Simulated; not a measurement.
# Magnetic order in a calculation of CrIr₃

CrIr₃, hexagonal, space group P6₃/mmc (No. 194). Collinear spins, PBEsol. Arrows show the moments; their direction in space is only a way to draw them. Other atoms are drawn small. Thin lines mark a cell that repeats in the calculation.

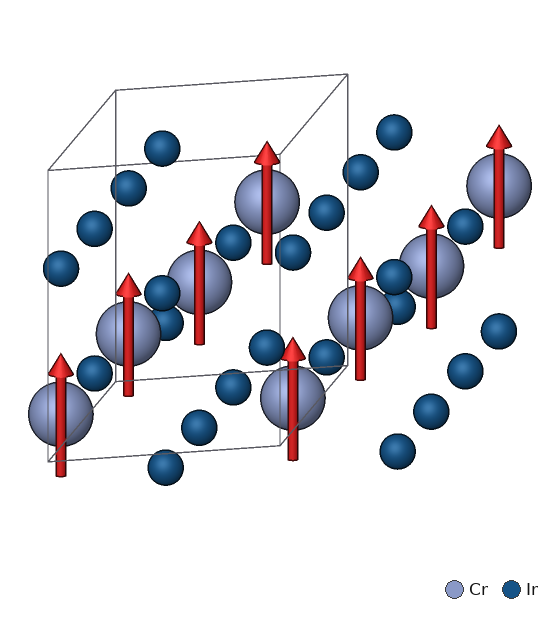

The Cr atoms carry 0.87 μB each, as the program attributes them to the atoms. All Cr moments point the same way: the order is ferromagnetic. Whether this order is the lowest in energy takes runs of other orders to tell.

Cost of the run (SCF, PBEsol, spin-polarised, CrIr3, 8 atoms, k-mesh 8×8×10, cutoff 420 eV): 36 s of wall time on 4 threads of Arm Neoverse V1, shared host.
